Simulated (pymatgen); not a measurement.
# Powder pattern of CeIr₃

CeIr₃ is trigonal, space group R3̄m (No. 166). This is a computed pattern, not a measured one: kinematic neutron intensities for neutrons of 2.0775 Å from 10° to 70°, with the atoms at rest, nuclear scattering alone. Lines under 1 % of the strongest are left out.

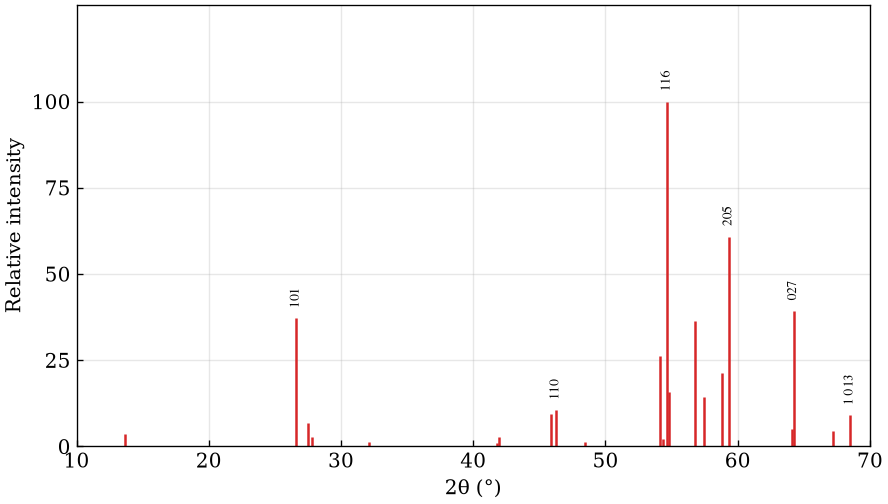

## Exercises

1. Where would the line at 59.32° stand with neutrons of 1.8 Å?
2. (110) stands at 46.25° and (0 0 12) at 56.77°. What are a and c of this trigonal cell?
3. Which spacing of lattice planes gives the strongest line?

## Answers

1. The spacing stays at 2.099 Å, so sin θ = 1.8 / (2 × 2.099) = 0.4288 and 2θ = 50.8°.
2. (110) gives a = d√(4(h² + hk + k²)/3) = 2.645 × 2.000 = 5.29 Å; (0 0 12) gives c = 12d = 12 × 2.185 = 26.22 Å.
3. d = λ / (2 sin θ) = 2.0775 / (2 × sin 27.325°) = 2.263 Å; the planes are (116).

Measured cost: 1.5 s on 1 thread of Arm Neoverse V1, shared host (pymatgen, neutron powder pattern, CeIr3).
